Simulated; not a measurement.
# GaN: from ε₂ to the dielectric constant ε∞

GaN in the hexagonal space group P6₃mc; a = 3.180 Å and c = 5.166 Å. The response was computed with r²SCAN, for independent particles, on a mesh of 12 × 12 × 6 k-points, with Gaussian lines of 0.17 eV full width. The field points across the optic axis.

By the Kramers–Kronig relation, ε₂ at all energies fixes ε₁ at zero, which with the ions held still is ε∞.

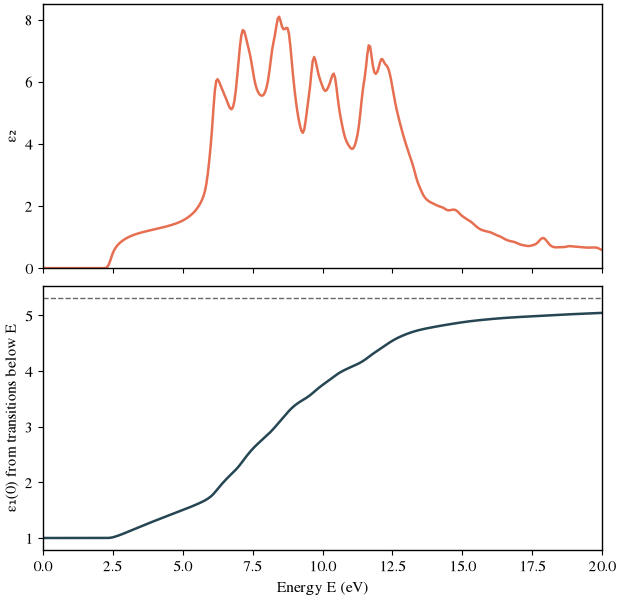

The lower curve adds up the transitions by ε₁(0) = 1 + (2/π) ∫ ε₂(E)/E dE, from zero to the energy on the axis. The dashed line marks where the run's own curve of ε₁ starts, 5.31. Half of what exceeds 1 is reached at 8.6 eV; transitions above 12 eV add 0.94. The integral ends at 5.05, so a small part comes from transitions beyond the plot. Weighted with E instead of 1/E, the same integral counts electrons: up to 20 eV it comes to 5.8 electrons for each GaN.

Local fields, left out here, as a rule lower ε∞. The attraction between electron and hole is left out; it would move strength to lower energies. r²SCAN as a rule gives too small a gap, and with it too large a dielectric constant.

The run (SCF and optical response, r2SCAN, GaN, 4 atoms, k-mesh 8×8×5, cutoff 500 eV, dense mesh 12×12×6) took 45 s on 4 threads of Arm Neoverse V2, shared host.
